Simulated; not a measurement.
**Cu16SbO7 (charge −1): field-gradient calculation (part 1 of 2)**

The run: field-gradient calculation of Cu16SbO7 (defect cell, 24 atoms in the cell, total charge −1). Method and program: DFT, PBE, plane-wave PAW, default files, scalar-relativistic, no spin polarisation.

The structure derives from an entry of the Crystallography Open Database. It belongs to a series of runs on one base structure; here: Sb on a O site, charge -1, host positions. Figures and captions count atoms from 1; the log counts them from 0 in places.

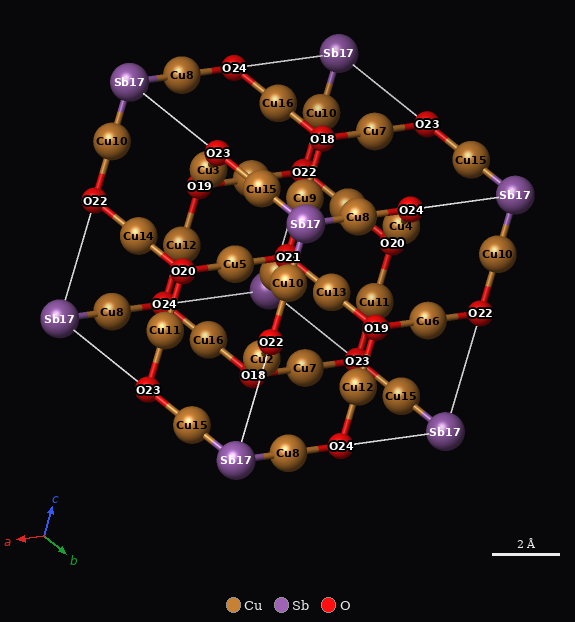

Figure 1. The structure (ball-and-stick view of the cell of the calculation, seen at an oblique angle; atoms are numbered from 1 in the order of the input). Near neighbours in the crystal (not all of them lie inside the picture): Cu has 1 O at 1.84 Å and 1 Sb at 1.84 Å; Cu has 2 O at 1.84 Å; Sb has 4 Cu at 1.84 Å; O has 4 Cu at 1.84 Å.

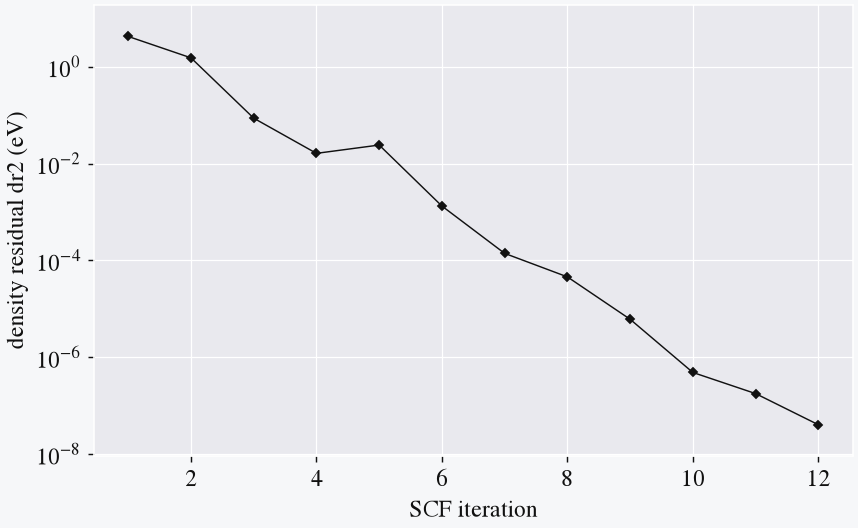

Figure 2. Convergence of the self-consistent field: density residual dr2 against the SCF iteration. The residual falls almost steadily, with no more than small rises.

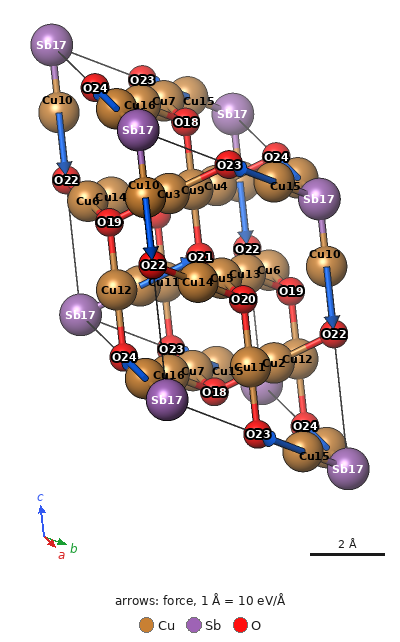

Figure 3. Forces on the atoms as blue arrows (ball-and-stick view of the cell of the calculation, seen slightly off an axis; atoms are numbered from 1 in the order of the input); the smallest are left out. The largest act on Cu1, Cu8, Cu10, Cu15 (17.46 eV/Å). The geometry is not a stationary point of this energy.

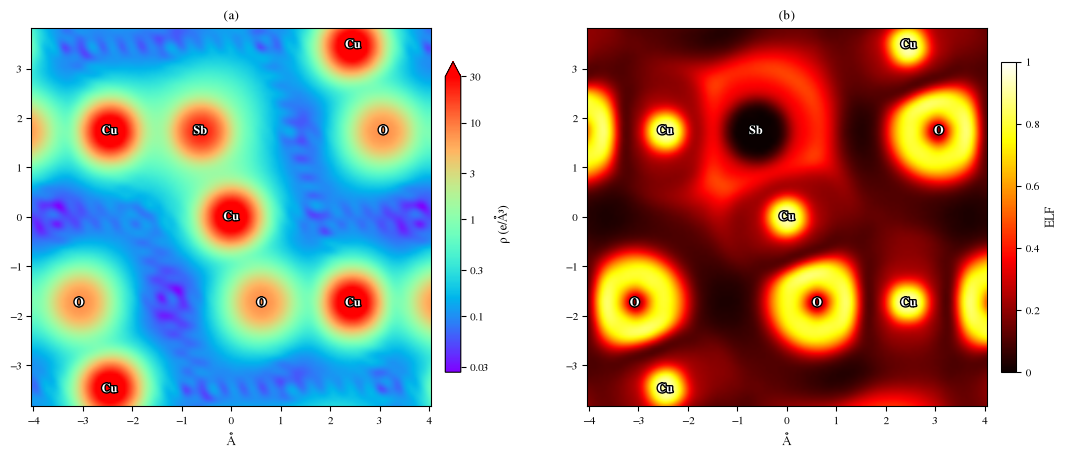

Figure 4. (a) valence charge density (pseudo); (b) electron localisation function on the (100) plane of the calculation cell. The section cuts through Cu, Sb and O sites. Cu–O (1.84 Å): the density is about 0.87 e/Å³ at the midpoint; the ELF is about 0.20 at the midpoint. Cu–Sb (1.84 Å): ρ at the midpoint is about 1.3 e/Å³; the ELF is about 0.35 at the midpoint. Away from the nuclei the density in this plane falls to 0.03 e/Å³ at its lowest. The strong features right at Cu lie inside the PAW spheres (semicore, d or f shells) and say nothing about bonding. The fields are those of the smooth PAW valence density.

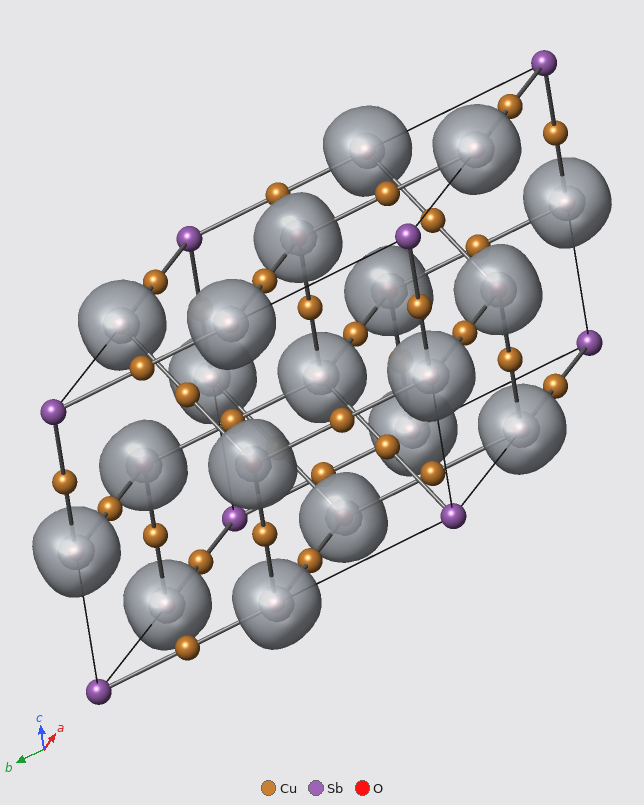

Figure 5. Isosurface of the ELF at 0.65 (grey), seen at an oblique angle. Only the valence region is drawn (cores and ρ < 0.01 e/Å³ removed). Sticks mark near contacts. The outline is the calculation cell. Profiles from the grid: Cu–O (1.84 Å): the ELF is about 0.20 at the midpoint. Cu–Sb (1.84 Å): the ELF is about 0.35 at the midpoint.

The input and output of the run follow.

## Input file
```yaml
crystal:
  lattice:
    - [-4.26, 4.26, 4.26]
    - [4.26, -4.26, 4.26]
    - [4.26, 4.26, -4.26]
  atoms:
    - { symbol: Cu, position: [0.25, 0.25, 0.25] }
    - { symbol: Cu, position: [0.75, 0.75, 0.25] }
    - { symbol: Cu, position: [0.75, 0.25, 0.75] }
    - { symbol: Cu, position: [0.25, 0.75, 0.75] }
    - { symbol: Cu, position: [0.75, 0.5, 0.5] }
    - { symbol: Cu, position: [0.25, 0.0, 0.5] }
    - { symbol: Cu, position: [0.25, 0.5, 0.0] }
    - { symbol: Cu, position: [0.75, 0.0, 0.0] }
    - { symbol: Cu, position: [0.5, 0.5, 0.75] }
    - { symbol: Cu, position: [0.0, 0.0, 0.75] }
    - { symbol: Cu, position: [0.0, 0.5, 0.25] }
    - { symbol: Cu, position: [0.5, 0.0, 0.25] }
    - { symbol: Cu, position: [0.5, 0.75, 0.5] }
    - { symbol: Cu, position: [0.0, 0.25, 0.5] }
    - { symbol: Cu, position: [0.0, 0.75, 0.0] }
    - { symbol: Cu, position: [0.5, 0.25, 0.0] }
    - { symbol: Sb, position: [0.0, 0.0, 0.0] }
    - { symbol: O, position: [0.5, 0.5, 0.0] }
    - { symbol: O, position: [0.5, 0.0, 0.5] }
    - { symbol: O, position: [0.0, 0.5, 0.5] }
    - { symbol: O, position: [0.5, 0.5, 0.5] }
    - { symbol: O, position: [0.0, 0.0, 0.5] }
    - { symbol: O, position: [0.0, 0.5, 0.0] }
    - { symbol: O, position: [0.5, 0.0, 0.0] }
total_charge: -1
kpoints:
  mp_grid: { grid: [3, 3, 3] }
scf:
  occupations: { method: fermi_dirac, width: 0.01 }
hamiltonian:
  xc: pbe
  pseudopotentials: { kind: paw }
output:
  forces: true
  stress: true
  populations: true
  efg:
    quadrupole_moments_barn: { Cu: -0.22, Sb: -0.543, O: -0.02558 }
    contact_densities: true
  write_density: true
  write_potential: true
  elf: true
  volumetric_format: npy
```

Launch command:
```bash
dft run input.yaml --threads 1 --pin off --max-ram 3072MiB --backend cpu --events-out ev --progress --plain --runs-dir out
```

## What the program printed
```
Sb: output.efg is read without spin–orbit coupling, which moves field gradients at and beside such atoms by some per cent and up to a factor of two; PAW files take it under magnetization.noncollinear and magnetization.spin_orbit
Engine: dft, x86_64-unknown-linux-gnu
Pseudopotentials: kind: paw
Pseudopotential: Cu, paw, valence charge 19, recommended cutoff 420 eV (normal), Cu.paw
Pseudopotential: Sb, paw, valence charge 15, recommended cutoff 420 eV (normal), Sb.paw
Pseudopotential: O, paw, valence charge 6, recommended cutoff 420 eV (normal), O.paw
Functional definition: PBE
  parameter kappa = 0.804
  parameter beta = 0.06672455060314922
  exchange = pbe_x(kappa = kappa, mu = beta*pi^2/3)
  correlation = pbe_c(beta = beta)
Crystal: 24 atoms, lattice volume = 309.235 Å³
Basis set: ecut = 420 eV, 6051 PW (Γ), exchange–correlation on 100×100×100 points (8 copies of the dense FFT grid, shifted against one another)
Bands: 218, of which v1, the nominal top of the filled ones, is band 181 counted from 1 (180 counted from 0)
Symmetry: 24 space group operations
Space group: I-43m (ITA 217), of the structure as read, at distance tolerance 6.8e-5 Å
k-points: 4 of 27 (time reversal used)
Non-local potential: Cu, projectors of the file, l = 0: 3, l = 1: 2, l = 2: 3, l = 3: 1
Non-local potential: Sb, projectors of the file, l = 0: 2, l = 1: 2, l = 2: 2, l = 3: 2
Non-local potential: O, projectors of the file, l = 0: 2, l = 1: 2, l = 2: 1
PAW form: soft (Blöchl's): semilocal exchange-correlation on the pseudo side does not see the compensation charge
PAW one-centre angular grid: Cu, 590 points (default); XC on 64 Gauss nodes
PAW one-centre angular grid: Sb, 590 points (default); XC on 64 Gauss nodes
PAW one-centre angular grid: O, 110 points (default); XC on 64 Gauss nodes
Initial density: superposition of atomic densities (neutral atoms scaled as one to the charged cell's electrons: chi_scale 0, normalization atom), corrected by the library's trained network
Initial wavefunctions: pseudopotential atomic-orbital guess
Functional: x = pbe(κ = 0.804, μ = 0.2195149727645171), c = pbe(β = 0.06672455060314922)
SCF iter   1: F=—  HF=-116421.903916 eV  |F-HF|=—  |Δ(HF+E_count)|=         —  Δρ=4.63e-2  dr2=4.23e0  ethr=1.77e-3  ⟨swp⟩=6.0  Hψ=3331  notcnv=0  defer=4
preconditioner: auto → Resta (q_TF=auto, 2.801 Å⁻¹)  ε∞=9.4  [insulator: Δε(μ)=0.261 eV  Ē_g=11.141 eV  σ=0.010 eV  W_gap=1.00  n_scr=134 (ndim 8)  ℏωp=32.3 eV  f_vac=0.016  D(μ)=0.00/eV (n_scr^D=0)  ε∞_Penn≈9.4]
SCF iter   2: F=—  HF=-116421.643496 eV  |F-HF|=—  |Δ(HF+E_count)|=   2.60e-1  Δρ=3.17e-2  dr2=1.53e0  ethr=1.17e-3  ⟨swp⟩=2.2  Hψ=1366  notcnv=0  defer=116
SCF iter   3: F=—  HF=-116421.119147 eV  |F-HF|=—  |Δ(HF+E_count)|=   5.24e-1  Δρ=5.08e-3  dr2=8.68e-2  ethr=4.23e-4  ⟨swp⟩=2.5  Hψ=1257  notcnv=0  defer=116
SCF iter   4: F=—  HF=-116421.122950 eV  |F-HF|=—  |Δ(HF+E_count)|=   3.80e-3  Δρ=3.43e-3  dr2=1.63e-2  ethr=2.40e-5  ⟨swp⟩=2.2  Hψ=1386  notcnv=0  defer=116
SCF iter   5: F=—  HF=-116421.138164 eV  |F-HF|=—  |Δ(HF+E_count)|=   1.52e-2  Δρ=3.66e-3  dr2=2.42e-2  ethr=4.50e-6  ⟨swp⟩=2.0  Hψ=1512  notcnv=0  defer=116
SCF iter   6: F=—  HF=-116421.141324 eV  |F-HF|=—  |Δ(HF+E_count)|=   3.16e-3  Δρ=7.48e-4  dr2=1.33e-3  ethr=4.50e-6  ⟨swp⟩=2.0  Hψ=1512  notcnv=0  defer=116
SCF iter   7: F=—  HF=-116421.141096 eV  |F-HF|=—  |Δ(HF+E_count)|=   2.29e-4  Δρ=1.91e-4  dr2=1.40e-4  ethr=3.67e-7  ⟨swp⟩=2.0  Hψ=1093  notcnv=0  defer=116
SCF iter   8: F=—  HF=-116421.141075 eV  |F-HF|=—  |Δ(HF+E_count)|=   2.04e-5  Δρ=1.33e-4  dr2=4.58e-5  ethr=3.86e-8  ⟨swp⟩=2.0  Hψ=1192  notcnv=0  defer=116
SCF iter   9: F=—  HF=-116421.140928 eV  |F-HF|=—  |Δ(HF+E_count)|=   1.47e-4  Δρ=4.34e-5  dr2=6.10e-6  ethr=1.26e-8  ⟨swp⟩=2.0  Hψ=1204  notcnv=0  defer=116
SCF iter  10: F=—  HF=-116421.140927 eV  |F-HF|=—  |Δ(HF+E_count)|=   6.46e-7  Δρ=1.34e-5  dr2=4.86e-7  ethr=1.69e-9  ⟨swp⟩=2.0  Hψ=1172  notcnv=0  defer=116
SCF iter  11: F=—  HF=-116421.140927 eV  |F-HF|=—  |Δ(HF+E_count)|=   1.15e-8  Δρ=8.51e-6  dr2=1.78e-7  ethr=2.76e-11  ⟨swp⟩=13.8  Hψ=6534  notcnv=0
SCF iter  12: F=-116421.140927 eV  HF=-116421.140927 eV  |F-HF|=3.61e-8  |Δ(HF+E_count)|=   1.45e-8  Δρ=4.09e-6  dr2=4.05e-8  ethr=2.76e-11  ⟨swp⟩=7.0  Hψ=4993  notcnv=0
SCF 1 converged in 12 iterations: F = -116421.140927 eV  dr2 = 4.05e-8
  greatest PAW one-centre occupation: 1.003 electrons in one spin orbital (limit 2), on the Sb atom at site 16 (counted from 0), in its partial waves of l = 2
SCF converged after 12 iterations
Free energy (F): -116421.140927 eV
Harris-Foulkes:  -116421.140927 eV  (|F-HF|=3.61e-8)
Internal energy: -116421.140927 eV  (E = F + TS)
E sigma→0 (E₀):  -116421.140927 eV
Fermi energy:    12.481411 eV
--- Per-component energies (eV) ---
  E_band       = -7170.827947
  E_kinetic    = 6270.564259
  E_local      = -80062.562461  (includes V_loc(G=0)·N_el)
  E_nonlocal   = 7070.489767
  E_hartree    = 35140.146394
  E_xc         = -2084.381868
  E_vxc        = -2599.652657  (∫ρ·V_xc dr)
  E_paw        = -32377.478383  (= ΣΔE_a)
  E_vpaw       = -8129.943919  (= ΣTr[D̂ρ^β])
  E_aug_tail   = 0.021983  (compensation charges beyond the density's cutoff)
  E_ewald      = -50377.940620
  E_smearing   = -0.000000  (= −TS)
  E_closure    = 0.000000  (closes the sum)
  E_deformation_potential = -17.549475  (in the stress; not in F)
  Σ components = -116421.140927   (vs F -116421.140927, Δ=0.00e0)
--- Forces (eV/Å), atoms counted from 1 ---
  atom   1  Cu    10.08209990    10.08209990    10.08209990
  atom   2  Cu     0.01816042     0.01816042    -0.00411332
  atom   3  Cu     0.01816042    -0.00411332     0.01816042
  atom   4  Cu    -0.00411332     0.01816042     0.01816042
  atom   5  Cu    -0.00411332    -0.01816042    -0.01816042
  atom   6  Cu     0.01816042     0.00411332    -0.01816042
  atom   7  Cu     0.01816042    -0.01816042     0.00411332
  atom   8  Cu    10.08209990   -10.08209990   -10.08209990
  atom   9  Cu    -0.01816042    -0.01816042    -0.00411332
  atom  10  Cu   -10.08209990   -10.08209990    10.08209990
  atom  11  Cu     0.00411332    -0.01816042     0.01816042
  atom  12  Cu    -0.01816042     0.00411332     0.01816042
  atom  13  Cu    -0.01816042    -0.00411332    -0.01816042
  atom  14  Cu     0.00411332     0.01816042    -0.01816042
  atom  15  Cu   -10.08209990    10.08209990   -10.08209990
  atom  16  Cu    -0.01816042     0.01816042     0.00411332
  atom  17  Sb    -0.00000000     0.00000000     0.00000000
  atom  18  O     -0.00000000    -0.00000000    -0.00000000
  atom  19  O     -0.00000000     0.00000000     0.00000000
  atom  20  O      0.00000000     0.00000000    -0.00000000
  atom  21  O      0.52076975     0.52076975     0.52076975
  atom  22  O     -0.52076975    -0.52076975     0.52076975
  atom  23  O     -0.52076975     0.52076975    -0.52076975
  atom  24  O      0.52076975    -0.52076975    -0.52076975
  max |Σ_I F_I| component: 9.21e-15 eV/Å
--- Stress (GPa, compression-positive) ---
       29.942229       0.000000      -0.000000
       -0.000000      29.942229      -0.000000
        0.000000       0.000000      29.942229
  P = ⅓ Tr σ = 29.9422 GPa (299.422 kbar)
--- PAW observables at the nuclei: V_zz in 10²¹ V/m², potentials from the cell's mean, atoms counted from 1 ---
  atom   1  Cu V_zz =   -11.722266   η = 0.0000   by run symmetry: allowed   C_q = +62.3575 MHz
            electrostatic potential = -3757.679675 V   contact ρ = 147577.259601 e/Å³
  atom   2  Cu V_zz =    -6.324351   η = 0.3666   by run symmetry: allowed   C_q = +33.6429 MHz
            electrostatic potential = -3757.933780 V   contact ρ = 147557.325697 e/Å³
  atom   3  Cu V_zz =    -6.324351   η = 0.3666   by run symmetry: allowed   C_q = +33.6429 MHz
            electrostatic potential = -3757.933780 V   contact ρ = 147557.325697 e/Å³
  atom   4  Cu V_zz =    -6.324351   η = 0.3666   by run symmetry: allowed   C_q = +33.6429 MHz
            electrostatic potential = -3757.933780 V   contact ρ = 147557.325697 e/Å³
  atom   5  Cu V_zz =    -6.324351   η = 0.3666   by run symmetry: allowed   C_q = +33.6429 MHz
            electrostatic potential = -3757.933780 V   contact ρ = 147557.325697 e/Å³
  atom   6  Cu V_zz =    -6.324351   η = 0.3666   by run symmetry: allowed   C_q = +33.6429 MHz
            electrostatic potential = -3757.933780 V   contact ρ = 147557.325697 e/Å³
  atom   7  Cu V_zz =    -6.324351   η = 0.3666   by run symmetry: allowed   C_q = +33.6429 MHz
            electrostatic potential = -3757.933780 V   contact ρ = 147557.325697 e/Å³
  atom   8  Cu V_zz =   -11.722266   η = 0.0000   by run symmetry: allowed   C_q = +62.3575 MHz
            electrostatic potential = -3757.679675 V   contact ρ = 147577.259601 e/Å³
  atom   9  Cu V_zz =    -6.324351   η = 0.3666   by run symmetry: allowed   C_q = +33.6429 MHz
            electrostatic potential = -3757.933780 V   contact ρ = 147557.325697 e/Å³
  atom  10  Cu V_zz =   -11.722266   η = 0.0000   by run symmetry: allowed   C_q = +62.3575 MHz
            electrostatic potential = -3757.679675 V   contact ρ = 147577.259601 e/Å³
  atom  11  Cu V_zz =    -6.324351   η = 0.3666   by run symmetry: allowed   C_q = +33.6429 MHz
            electrostatic potential = -3757.933780 V   contact ρ = 147557.325697 e/Å³
  atom  12  Cu V_zz =    -6.324351   η = 0.3666   by run symmetry: allowed   C_q = +33.6429 MHz
            electrostatic potential = -3757.933780 V   contact ρ = 147557.325697 e/Å³
  atom  13  Cu V_zz =    -6.324351   η = 0.3666   by run symmetry: allowed   C_q = +33.6429 MHz
            electrostatic potential = -3757.933780 V   contact ρ = 147557.325697 e/Å³
  atom  14  Cu V_zz =    -6.324351   η = 0.3666   by run symmetry: allowed   C_q = +33.6429 MHz
            electrostatic potential = -3757.933780 V   contact ρ = 147557.325697 e/Å³
  atom  15  Cu V_zz =   -11.722266   η = 0.0000   by run symmetry: allowed   C_q = +62.3575 MHz
            electrostatic potential = -3757.679675 V   contact ρ = 147577.259601 e/Å³
  atom  16  Cu V_zz =    -6.324351   η = 0.3666   by run symmetry: allowed   C_q = +33.6429 MHz
            electrostatic potential = -3757.933780 V   contact ρ = 147557.325697 e/Å³
  atom  17  Sb V_zz =    -0.000000   η = 0.0000   by run symmetry: forbidden   C_q = +0.0000 MHz
            electrostatic potential = -8411.613365 V   contact ρ = 1350081.096988 e/Å³
  atom  18  O  V_zz =    -1.338372   η = 0.0000   by run symmetry: allowed   C_q = +0.8278 MHz
            electrostatic potential = -624.551603 V   contact ρ = 2155.810626 e/Å³
  atom  19  O  V_zz =    -1.338372   η = 0.0000   by run symmetry: allowed   C_q = +0.8278 MHz
            electrostatic potential = -624.551603 V   contact ρ = 2155.810626 e/Å³
  atom  20  O  V_zz =    -1.338372   η = 0.0000   by run symmetry: allowed   C_q = +0.8278 MHz
            electrostatic potential = -624.551603 V   contact ρ = 2155.810626 e/Å³
  atom  21  O  V_zz =    -3.383328   η = 0.0000   by run symmetry: allowed   C_q = +2.0927 MHz
            electrostatic potential = -624.856230 V   contact ρ = 2156.019874 e/Å³
  atom  22  O  V_zz =    -3.383328   η = 0.0000   by run symmetry: allowed   C_q = +2.0927 MHz
            electrostatic potential = -624.856230 V   contact ρ = 2156.019874 e/Å³
  atom  23  O  V_zz =    -3.383328   η = 0.0000   by run symmetry: allowed   C_q = +2.0927 MHz
```

The run behind this (24 atoms in its input) needed 1.7 min of wall time on one thread of Intel Xeon at 2.5 GHz (Skylake/Cascade Lake), with a peak memory of 0.82 GiB. The machine was shared, and the program was a development build.
